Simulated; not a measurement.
# One shape, several levels: NO (SMILES [N]=O)

Aim: a comparison of 6 runs (U-wB97M-V/STO-3G, UBLYP/STO-3G, UCAM-B3LYP/STO-3G, UPBE0/STO-3G, UMP2/STO-3G, UCCSDT/STO-3G) of NO. 

The results are computed with an electronic-structure code.

43 further runs of the same task are left out: 3 that didn't finish, 40 set aside as unsound or not needed.

**What is known from experiment.**

Nitric oxide is a stable gaseous radical with a regular $^2\Pi$ ground state, the $^2\Pi_{1/2}$ component lying below $^2\Pi_{3/2}$ [1]. Its electric dipole moment is small, $0.15872 \pm 0.00002$ D, a value quoted from earlier work [1].

The rotational and fine-structure constants come from high-resolution spectroscopy, with $1\sigma$ uncertainties. A joint fit to several isotopologues gives $Y_{01} = 51111.1842 \pm 0.0011$ MHz for $^{14}$N$^{16}$O [1]. This Dunham coefficient is close to, but not identical with, the Born–Oppenheimer equilibrium rotational constant. The same fit gives an equilibrium spin-orbit constant of $3695477.03 \pm 0.21$ MHz [1]. For $^{14}$N$^{18}$O in its vibrational ground state, terahertz measurements at room temperature on gas enriched to 97% in $^{18}$O give $3691991.767 \pm 0.053$ MHz [1]. The two differ by about 3485 MHz, mostly because the second is averaged over zero-point vibration; a calculation at the equilibrium bond length is therefore better compared with the first.

The magnetic hyperfine constants of $^{14}$N, measured in $^{14}$N$^{18}$O ($v=0$), are $a = 84.214 \pm 0.039$ MHz for the nuclear spin-orbital term, $b_F = 22.425 \pm 0.14$ MHz for the Fermi contact term, and $c = -58.871 \pm 0.2$ MHz and $d = 112.585 \pm 0.011$ MHz for the dipolar terms [1]. For $^{17}$O, the joint fit gives $a = -173.0583 \pm 0.01$ MHz, $b_F = -35.460 \pm 0.11$ MHz, $c = 92.871 \pm 0.17$ MHz and $d = -206.1216 \pm 0.007$ MHz [1]. All four signs are reversed between the nuclei, as their magnetic moments have opposite signs.

The quadrupole coupling constants of $^{14}$N in $^{14}$N$^{18}$O are $eQq_1 = -1.837 \pm 0.027$ MHz (axial) and $eQq_2 = 23.76 \pm 0.74$ MHz (perpendicular) [1]. The corresponding $^{17}$O values are $-1.425 \pm 0.047$ MHz and $-30.02 \pm 1.6$ MHz [1].

At the nitrogen K-edge, the static soft X-ray absorption spectrum of the gas, recorded with a high-harmonic source, has a strong peak at 399.8 eV and weak peaks around 407.5 eV [2]. They are assigned, with the help of ab initio calculations, to excitation of a nitrogen 1s electron into the $2\pi$ orbital and into Rydberg orbitals, respectively [2]. The measured spectrum agrees well with a synchrotron reference [2].

Sources

[1] "Terahertz spectroscopy of N$^{18}$O and isotopic invariant fit of several nitric oxide isotopologs" (2014, arXiv:1412.4974)
[2] "Real-time observation of electronic, vibrational, and rotational dynamics in nitric oxide with attosecond soft X-ray pulses at 400 eV" (2019, arXiv:1904.10456)

This is context; the session makes no direct comparison.

## 1. The system as given

NO has 2 atoms, charge 0, and is taken as a doublet. SMILES: `[N]=O`. The O2–N1 distance was set to 2.888 Å, away from the relaxed value.

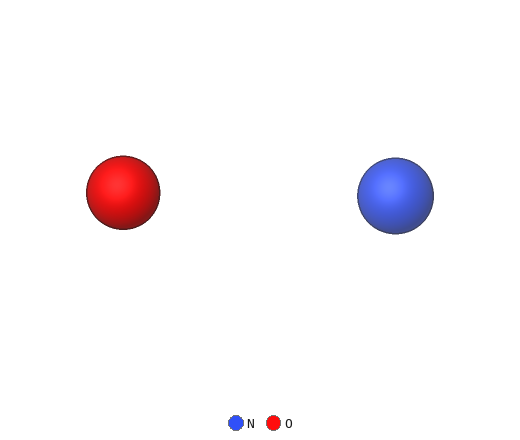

The structure, seen from a chosen angle (nitrogen blue, oxygen red).

## 2. A single-point energy at U-wB97M-V/STO-3G (run 1)

run.yaml

```yaml
crystal:
  periodic: [false, false, false]
  atoms:
    - {symbol: "N", position_ang: [-1.960888, 0.717788, -0.989304]}
    - {symbol: O, position_ang: [0.490230, -0.179450, 0.247330]}
basis:
  gaussian: {orbitals: STO-3G}
magnetization: {spin_polarized: true, initial_magnetization: 1}
hamiltonian: {xc: {name: wB97M-V}}
accuracy: high
```

Command:

```console
$ dft run run.yaml --threads 1 --pin off --max-ram 2610MiB --events-out events.jsonl --progress --plain --runs-dir runs
```

Output, shortened:

```text
Warning: RAYON_NUM_THREADS=1 ignored (pool sized by the plan → 1); use --threads N
Functional definition: wB97M-V
  name "wB97M-V"
[...]
  gx(w, u) = 1 - cx + cx01*u + cx10*w
  gss(w, u) = css00 + css04*u^4 + css10*w + css20*w^2 + css43*w^4*u^3
  gos(w, u) = cos00 + cos10*w + (cos20 + cos21*u)*w^2 + (cos60 + cos61*u)*w^6
[...]
      + integral(e_c_pw_mod_opposite_spin*gos(b97_w_opposite, b97_u_opposite)) + vv10(b, c)
142 factors; integrals over basis functions are off by at most 1.2e-8 eV
88 factors; integrals over basis functions are off by at most 1.0e-9 eV
[...]
mean field -3481.26035722 eV, -127.9339584449 hartree, gradient 5.7e-10 eV, S^2 2.742749; 2 other end points of the search recorded, 0 dependent functions left out
reference -3481.26035818 eV, -127.9339584801 hartree; 8, 7 occupied and 2, 3 virtual orbitals, 142 factors
Total energy: -3481.26035818 eV, -127.9339584801 hartree
```

Wall time 73 s (1 thread of Arm Neoverse V1, shared host); peak memory 0.25 GiB.

## 3. The energy at UBLYP/STO-3G (run 2)

job.yaml

```yaml
crystal:
  periodic: [false, false, false]
  atoms:
    - symbol: N
      position_ang: [-1.960888, 0.717788, -0.989304]
    - symbol: O
      position_ang: [0.490230, -0.179450, 0.247330]
basis:
  gaussian: {orbitals: STO-3G}
magnetization: {spin_polarized: true, initial_magnetization: 1}
hamiltonian: {xc: {name: BLYP}}
accuracy: high
```

Command:

```console
$ dft run job.yaml --threads 1 --pin off --max-ram 2610MiB --events-out events.jsonl --progress --plain --runs-dir runs
```

Output, shortened:

```text
Warning: RAYON_NUM_THREADS=1 ignored (pool sized by the plan → 1); use --threads N
Functional definition: BLYP
  name "BLYP"
[...]
142 factors; integrals over basis functions are off by at most 1.2e-8 eV
[...]
mean field -3479.50509393 eV, -127.8694537086 hartree, gradient 9.4e-9 eV, S^2 2.722813; 7 other end points of the search recorded, 0 dependent functions left out
reference -3479.50511911 eV, -127.8694546338 hartree; 8, 7 occupied and 2, 3 virtual orbitals, 142 factors
Total energy: -3479.50511911 eV, -127.8694546338 hartree
```

It took 6.9 s on 1 thread of Arm Neoverse V1, shared host.

Runs 3 to 5 aren't shown in full; the table further down has their settings and results.

## 4. A single-point energy at UCCSDT/STO-3G (run 6)

input.yaml

```yaml
crystal:
  periodic: [false, false, false]
  atoms:
    - {symbol: N, position_ang: [-1.960888, 0.717788, -0.989304]}
    - {symbol: O, position_ang: [0.490230, -0.179450, 0.247330]}
basis:
  gaussian: {orbitals: STO-3G}
magnetization: {spin_polarized: true, initial_magnetization: 1}
correlation: {method: ccsdt, frozen_orbitals: {"N": 1, O: 1}}
accuracy: high
scf: {omitted_lower_state_checks: [cluster_reference, increment]}
```

Command:

```console
$ dft run input.yaml --threads 1 --pin off --max-ram 2610MiB --events-out events.jsonl --progress --plain --runs-dir runs
```

Output:

```text
Warning: RAYON_NUM_THREADS=1 ignored (pool sized by the plan → 1); use --threads N
[... 16 lines left out ...]
2 core orbitals not correlated: weight in the atoms' cores, before any rotation towards them, 1.000 or more for the frozen orbitals, at most 0.000 for the correlated occupied ones
[... 79 lines left out ...]
Total energy: -3470.09292543 eV, -127.5235628961 hartree
Checks for a lower state left out: cluster_reference, increment
```

Run time: 0.97 s. Hardware: 1 thread of Arm Neoverse V1, shared host.

## 5. The series

| run | level | frozen core orbitals | energy (Eh) | ⟨S²⟩ | wall time |
| --- | --- | --- | --- | --- | --- |
| 1 | U-wB97M-V/STO-3G | – | -127.933958 | 2.743 | 73 s |
| 2 | UBLYP/STO-3G | – | -127.869455 | 2.723 | 6.9 s |
| 3 | UCAM-B3LYP/STO-3G | – | -127.870839 | 2.742 | 4.5 s |
| 4 | UPBE0/STO-3G | – | -127.816364 | 2.741 | 1.4 s |
| 5 | UMP2/STO-3G | 2 | -127.523359 | 2.748 | 0.21 s |
| 6 | UCCSDT/STO-3G | 2 | -127.523563 | 2.748 | 0.97 s |

## 6. Outcome

| quantity | value |
| --- | --- |
| run 6: total energy | -127.52356 Eh |
| run 6: correlation energy (2 core orbitals frozen) | -0.2 mEh |
| run 6: ⟨S²⟩ of the reference determinant | 2.748 |
| run 6: T1 diagnostic | 0.004 |

**Reading.** Totals of different functionals can't be ranked against each other. In runs 1, 2, 3, 4, 5, 6 the basis is minimal, so the values are rough. Spin contamination of the reference: run 5 ⟨S²⟩ = 2.75, run 6 ⟨S²⟩ = 2.75, run 1 ⟨S²⟩ = 2.74, run 3 ⟨S²⟩ = 2.74, run 4 ⟨S²⟩ = 2.74, run 2 ⟨S²⟩ = 2.72. Where it is this large, the reference is a mixture of spin states, and values that rest on it are in doubt. All runs together took 87 s, the longest 73 s.
